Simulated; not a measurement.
# Neighbours in LuBr₃, shell by shell

LuBr₃, hexagonal, space group P6₃/mmc (No. 194), with a = 10.146 Å and c = 3.606 Å. The picture shows the structure after relaxing cell and atoms with PBEsol.

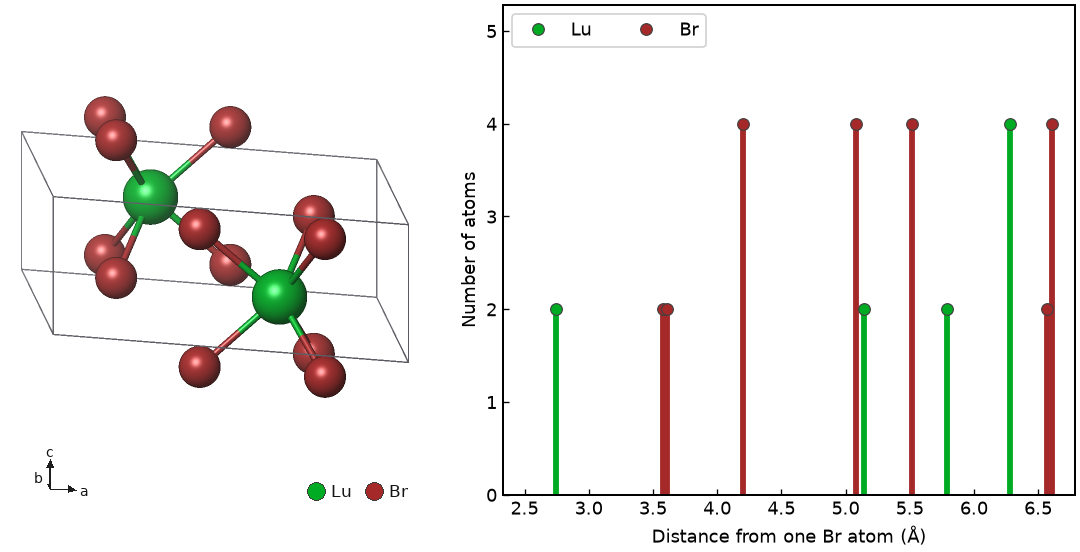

Counting outward from one Br, the atoms come in shells: 2 Lu at 2.74 Å, 2 Br at 3.58 Å, 2 Br at 3.61 Å and 4 Br at 4.20 Å. A pair distribution function has its peaks at these distances, each broadened by the atoms' motion. The nearest other Br atoms lie 3.58 Å away, 1.31 times as far as the first shell.

| distance (Å) | element | atoms |
| --- | --- | --- |
| 2.743 | Lu | 2 |
| 3.580 | Br | 2 |
| 3.606 | Br | 2 |
| 4.198 | Br | 4 |
| 5.081 | Br | 4 |
| 5.146 | Lu | 2 |
| 5.517 | Br | 4 |
| 5.790 | Lu | 2 |
| 6.283 | Lu | 4 |
| 6.566 | Br | 2 |
| 6.605 | Br | 4 |

Whether LuBr₃ takes this structure at room conditions isn't tested here.

Run time: 23 s on 4 threads of Arm Neoverse V1, shared host (cell relaxation, PBEsol, LuBr3, 8 atoms, k-mesh 3×3×7, cutoff 420 eV).
